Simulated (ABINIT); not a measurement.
# Quasiparticle gap of RbHO (P2_1/m) in ABINIT, part 3 of 3

How does a plane-wave GW calculation on RbHO (P2_1/m) run from the first input to the gap?

ABINIT 10.8.3; LDA and many-body steps on it, plane waves. Known limits of the many-body steps: not at the basis limit; no spin-orbit coupling; coarse k mesh.

So far. Step 3 (Bands along the symmetry lines): The gap is 3.002 eV, as in the run before at this level. Step 4 (Empty states on the mesh, 2×2×2 mesh, 90 bands): On this mesh the gap is 3.002 eV.

## (5) Screening, 2×2×2 mesh, 82 bands, screening to 106.1 eV

The RPA dielectric matrix is built and inverted for each q.

This step: RPA screening on LDA, plane waves, norm-conserving pseudopotentials.

Input file run.abi:

```
acell 3*1.0 Angstrom
rprim 
  4.172359117500 0.000000000000 0.000000000000
  0.000000000000 4.156202050000 0.000000000000
  -1.455681873500 0.000000000000 5.771725941300
ntypat 3
znucl 37 1 8
natom 6
typat 1 1 2 2 3 3
xred 
  0.173336760000 0.250000000000 0.288281310000
  0.826663240000 0.750000000000 0.711718690000
  0.477848900000 0.250000000000 0.922349690000
  0.522151100000 0.750000000000 0.077650310000
  0.329041530000 0.250000000000 0.769892590000
  0.670958470000 0.750000000000 0.230107410000
pp_dirpath "pseudos"
pseudos "Rb.upf, H.upf, O.upf"
ecut 36
ngkpt 2 2 2
nshiftk 1
shiftk 0 0 0
kptopt 1
chksymbreak 0
istwfk *1
occopt 1
irdwfk 1
optdriver 3
nband 82
ecuteps 3.9
inclvkb 2
awtr 1
symchi 1
indata_prefix "in"
outdata_prefix "out"
tmpdata_prefix "tmp"
```

On the command line:

```bash
$ OMP_NUM_THREADS=1 mpirun -n 4 abinit run.abi > log
```

Numbers of over 12 decimals in the logs are rounded to 6 here.

Log:

```text
.Version 10.8.3 of ABINIT. v10.8.2 released Aug 2026.

 Symmetries : space group P2_1/m (# 11); Bravais mP (primitive monocl.)
[... echo of the input left out ...]
== DATASET  1 ==================================================================
-   mpi_nproc: 4, omp_nthreads: 1 (-1 if OMP is not activated)

--- !DatasetInfo
iteration_state: {dtset: 1, }
dimensions: {natom: 6, nkpt: 8, mband: 82, nsppol: 1, nspinor: 1, nspden: 1, mpw: 7000, }
cutoff_energies: {ecut:  36.0, pawecutdg:  -1.0, }
electrons: {nelect:   3.20000000E+01, charge:   0.00000000E+00, occopt:   1.00000000E+00, tsmear:   1.00000000E-02, }

 SCREENING: Calculation of the susceptibility and dielectric matrices

 Based on a program developped by R.W. Godby, V. Olevano, G. Onida, and L. Reining.
 Incorporated in ABINIT by V. Olevano, G.-M. Rignanese, and M. Torrent.
.Using double precision arithmetic ; gwpc =  8

[... cell and pseudopotentials left out ...]
--------------------------------------------------------------------------------

 ==== K-mesh for the wavefunctions ====
 Number of points in the irreducible wedge :     8
[... list of points left out ...]
 Together with  4 symmetry operations and time-reversal symmetry
 yields     8 points in the full Brillouin Zone.

 ==== Q-mesh for the screening function ====
 Number of points in the irreducible wedge :     8
[... list of points left out ...]
 Together with  4 symmetry operations and time-reversal symmetry
 yields     8 points in the full Brillouin Zone.

 setmesh: FFT mesh size selected  =    27x   30x   40
          total number of points  =        32400

 vcoul_init : cutoff-mode = AUXILIARY_FUNCTION
 q-points for optical limit:   1
     1)      0.000010    0.000020    0.000030

- screening: taking advantage of time-reversal symmetry
- Maximum band index for partially occupied states nbvw = 16
- Remaining bands to be divided among processors   nbcw = 66
- Number of bands treated by each node ~16

 Number of electrons calculated from density =   32.0000; Expected =   32.0000
 average of density, n =  0.047377
 r_s =    1.7144
 omega_plasma =   20.9962 [eV]

 calculating chi0 at frequencies [eV] :
  1    0.000000E+00    0.000000E+00
  2    0.000000E+00    2.099618E+01

--------------------------------------------------------------------------------
  q-point number  1        q = ( 0.000000, 0.000000, 0.000000) [r.l.u.]
--------------------------------------------------------------------------------
[... chi0 elements left out ...]
 For q-point:  0.000010 0.000020 0.000030
  dielectric constant =   2.5341
  dielectric constant without local fields =   2.8671

  Average fulfillment of the sum rule on Im[epsilon] for q-point    1 :     56.62  [%]
[... wings left out ...]
  q-point number  2        q = ( 0.500000, 0.000000, 0.000000) [r.l.u.]
--------------------------------------------------------------------------------
[... chi0 elements left out ...]
  Average fulfillment of the sum rule on Im[epsilon] for q-point    2 :     63.56  [%]

 [... 6 further q-points ...]
```

Elapsed: 22 s, on 4 MPI ranks of Arm Neoverse V1, shared host; peak memory 1 GiB; 86 s of CPU time.

This step gave:

| Property | Result |
| --- | --- |
| ε∞ with local fields, on this mesh, along the program's q direction | 2.534 |
| the same without local fields | 2.867 |
| plasma frequency | 21.00 eV |
| plane waves in the screening matrix | 255 |

Local fields lower ε∞ by 12 %. On a Γ-centred mesh this coarse the value itself is usually too large, while a short band sum pulls it down.

## (6) Self-energy, 2×2×2 mesh, 82 bands, screening to 106.1 eV

The self-energy is evaluated for the states that the input lists, and the levels follow from it, in one-shot runs by the linearised quasiparticle equation.

This step: G0W0 on LDA, plane waves, norm-conserving pseudopotentials.

run.abi: that of step 5 with these lines changed.

```diff
@@ -27,8 +27,17 @@
 irdwfk 1
-optdriver 3
+optdriver 4
 nband 82
+gwcalctyp 0
+ecutsigx 36
+symsigma 1
+nkptgw 2
+kptgw 
+  0.0000000000 0.0000000000 0.5000000000
+  0.0000000000 0.0000000000 0.0000000000
+bdgw 
+  15 18
+  15 18
 ecuteps 3.9
-inclvkb 2
-awtr 1
-symchi 1
+irdscr 1
+ppmodel 1
 indata_prefix "in"
```

Log:

```text
.Version 10.8.3 of ABINIT. v10.8.2 released Aug 2026.

 Symmetries : space group P2_1/m (# 11); Bravais mP (primitive monocl.)
[... echo of the input left out ...]
== DATASET  1 ==================================================================
-   mpi_nproc: 4, omp_nthreads: 1 (-1 if OMP is not activated)

--- !DatasetInfo
iteration_state: {dtset: 1, }
dimensions: {natom: 6, nkpt: 8, mband: 82, nsppol: 1, nspinor: 1, nspden: 1, mpw: 7000, }
cutoff_energies: {ecut:  36.0, pawecutdg:  -1.0, }
electrons: {nelect:   3.20000000E+01, charge:   0.00000000E+00, occopt:   1.00000000E+00, tsmear:   1.00000000E-02, }

 SIGMA: Calculation of the GW corrections

 Based on a program developped by R.W. Godby, V. Olevano, G. Onida, and L. Reining.
 Incorporated in ABINIT by V. Olevano, G.-M. Rignanese, and M. Torrent.
.Using double precision arithmetic ; gwpc =  8

[... cell and pseudopotentials left out ...]
--------------------------------------------------------------------------------

 ==== K-mesh for the wavefunctions ====
 Number of points in the irreducible wedge :     8
[... list of points left out ...]
 Together with  4 symmetry operations and time-reversal symmetry
 yields     8 points in the full Brillouin Zone.

 ==== Q-mesh for screening function ====
 Number of points in the irreducible wedge :     8
[... list of points left out ...]
 Together with  4 symmetry operations and time-reversal symmetry
 yields     8 points in the full Brillouin Zone.

 vcoul_init : cutoff-mode = AUXILIARY_FUNCTION
 q-points for optical limit:   1
     1)      0.000010    0.000020    0.000030
 setmesh: FFT mesh size selected  =    45x   48x   64
          total number of points  =       138240

 Number of electrons calculated from density =   32.0000; Expected =   32.0000
 average of density, n =  0.047377
 r_s =    1.7144
 omega_plasma =   20.9962 [eV]

 === KS Band Gaps ===
  >>>> For spin  1
   Minimum direct gap =   3.0625 [eV], located at k-point      :   0.0000  0.0000  0.0000
   Fundamental gap    =   3.0020 [eV], Top of valence bands at :   0.0000  0.0000  0.5000
                                       Bottom of conduction at :   0.0000  0.0000  0.0000
 SIGMA fundamental parameters:
 PLASMON POLE MODEL  1
 number of plane-waves for SigmaX                 6961
 number of plane-waves for SigmaC and W            255
 number of plane-waves for wavefunctions          6961
 number of bands                                    82
 number of independent spin polarizations            1
 number of spinorial components                      1
 number of k-points in IBZ                           8
 number of q-points in IBZ                           8
 number of symmetry operations                       4
 number of k-points in BZ                            8
 number of q-points in BZ                            8
 number of frequencies for dSigma/dE                 9
 frequency step for dSigma/dE [eV]                0.25
 number of omega for Sigma on real axis              0
 max omega for Sigma on real axis  [eV]           0.00
 zcut for avoiding poles [eV]                     0.10

 EPSILON^-1 parameters (SCR file):
 dimension of the eps^-1 matrix on file            255
 dimension of the eps^-1 matrix used               255
 number of plane-waves for wavefunctions          6961
 number of bands                                    82
 number of q-points in IBZ                           8
 number of frequencies                               2
 number of real frequencies                          1
 number of imag frequencies                          1

 matrix elements of self-energy operator (all in [eV])

 Perturbative Calculation

--- !SelfEnergy_ee
iteration_state: {dtset: 1, }
kpoint     : [   0.000,    0.000,    0.500, ]
spin       : 1
KS_gap     :    4.617
QP_gap     :    7.333
Delta_QP_KS:    2.717
data: !SigmaeeData |
     Band     E0 <VxcDFT>   SigX SigC(E0)      Z dSigC/dE  Sig(E)    E-E0       E
       15  -0.578 -18.068 -23.570   4.341   0.791  -0.264 -18.987  -0.919  -1.497
       16  -0.263 -18.622 -24.108   4.412   0.791  -0.265 -19.470  -0.848  -1.111
       17   4.354 -10.428  -5.469  -2.788   0.861  -0.162  -8.560   1.868   6.222
       18   4.969  -9.196  -4.462  -2.766   0.869  -0.150  -7.485   1.711   6.680

--- !SelfEnergy_ee
iteration_state: {dtset: 1, }
kpoint     : [   0.000,    0.000,    0.000, ]
spin       : 1
KS_gap     :    3.063
QP_gap     :    5.561
Delta_QP_KS:    2.498
data: !SigmaeeData |
     Band     E0 <VxcDFT>   SigX SigC(E0)      Z dSigC/dE  Sig(E)    E-E0       E
       15  -0.412 -18.370 -23.854   4.349   0.792  -0.263 -19.269  -0.899  -1.311
       16  -0.323 -18.542 -24.059   4.433   0.790  -0.266 -19.398  -0.857  -1.180
       17   2.739  -9.012  -4.345  -2.783   0.871  -0.148  -7.370   1.642   4.381
       18   4.797  -8.030  -3.254  -2.733   0.877  -0.140  -6.238   1.792   6.589

== END DATASET(S) ==============================================================
================================================================================

 -outvars: echo values of variables after computation  --------
           etotal      0.0000000000E+00
            nband          82
             nkpt           8
          spgroup          11
 [... the other variables as echoed above ...]

 Calculation completed.
```

Elapsed: 7.9 s, on 4 MPI ranks; peak memory 0.83 GiB; 31 s of CPU time.

Numbers from this step:

* G0W0 gap on the points computed: 5.492 eV
* starting gap on the mesh: 3.002 eV
* k of the valence top: 0, 0, 0.5
* k of the conduction bottom: 0, 0, 0
* Z at the valence top: 0.791
* Z at the conduction bottom: 0.871
* least direct G0W0 gap on the computed points: 5.561 eV

The gap on the mesh goes from 3.00 eV to 5.49 eV, a correction of +2.49 eV.

Limits: finite bands, cutoff and mesh; no spin-orbit coupling; coarse k mesh. v1 is the top filled band, c1 the lowest empty one. The levels before and after the correction (eV, zero at the valence-band top of each column):

```tsv
	conduction bottom	valence top
Kohn-Sham	3.00	0.00
G0W0	5.49	0.00
```

```tsv
	level	energy (eV)
Kohn-Sham	(0 0 0.5) v2	-0.315
Kohn-Sham	(0 0 0.5) v1	0.000
Kohn-Sham	(0 0 0.5) c1	4.617
Kohn-Sham	(0 0 0.5) c2	5.231
Kohn-Sham	Γ v2	-0.150
Kohn-Sham	Γ v1	-0.060
Kohn-Sham	Γ c1	3.002
Kohn-Sham	Γ c2	5.060
G0W0	(0 0 0.5) v2	-0.386
G0W0	(0 0 0.5) v1	0.000
G0W0	(0 0 0.5) c1	7.333
G0W0	(0 0 0.5) c2	7.791
G0W0	Γ v2	-0.200
G0W0	Γ v1	-0.069
G0W0	Γ c1	5.492
G0W0	Γ c2	7.700
```

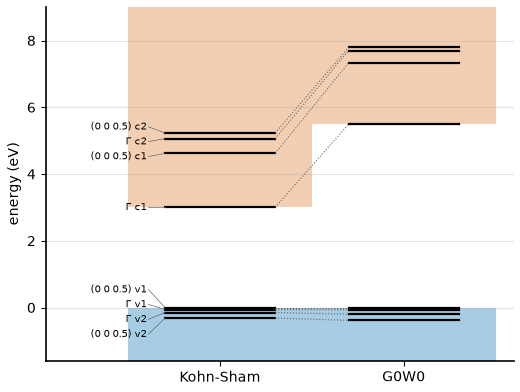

Levels before and after the correction. Shaded: valence and conduction bands.

## (7) Where the time went

Times are wall times on 4 MPI ranks of Arm Neoverse V1, shared host, good to a factor of about two.

```tsv
step	time	share	memory (GiB)
ground state	1.8 min	45 %	0.48
bands along the symmetry lines	66 s	27 %	0.48
empty states on the mesh	41 s	16 %	0.38
screening	22 s	9 %	1.0
self-energy	7.9 s	3 %	0.83
```

## (8) What came out

| Quantity | Value |
| --- | --- |
| LDA gap | 3.00 eV, indirect |
| G0W0 gap on the mesh | 5.49 eV |
| GW settings | 2×2×2 mesh, 82 bands, screening to 106.1 eV, Godby-Needs plasmon pole |
| known limits | not at the basis limit; no spin-orbit coupling; coarse k mesh |

**Reading.** G0W0 moves the gap on the mesh from 3.00 eV to 5.49 eV (+2.49 eV), with Z of 0.79 and 0.87 at the edges. Local fields lower the RPA ε∞ on this mesh from 2.87 to 2.53; a Γ-centred mesh this coarse tends to raise both, most where the direct gap is narrow, while a short band sum lowers them. Only 2 of the mesh's irreducible points were corrected, so a valley elsewhere could overtake. The dearest step here is «ground state». Bands and cutoff are finite, so the gap is not at the basis limit. The miss can reach some tenths of an eV and take either sign; the mesh is an error of its own. In the G0W0 run levels were corrected at 2 k points alone, so a gap called «on the mesh» is the least over those, and an edge elsewhere would be missed. The 2×2×2 mesh is coarse for this cell, which bears on the long-range parts of exchange and screening. The many-body steps are scalar-relativistic: spin-orbit coupling is not in them.

[Paths, hosts, dates, memory and timing lines, banners, echoed tables and standing remarks are left out of the program output.]

[Logs are printed without paths, hosts, clocks, repeated set-up lines and the standing remarks that a program may print on its own settings, such as how far it seeks lower states.]

[Runs of the session that timed out or met a known fault of the program may be left out.]

[Hosts, paths, dates, database ids (printed as entryN), source tags and the programs' standing remarks are cut or masked in the printed files.]

[G0W0 gaps are taken among the corrected bands and points alone; a level outside them can change the order at an edge.]

[Where the unnamed code stands beside ABINIT at settings called matched, ABINIT's density can come from a denser mesh and the files from another edition; pairs whose starting gaps differed by over 0.03 eV were left out, so agreement reads better than it is.]
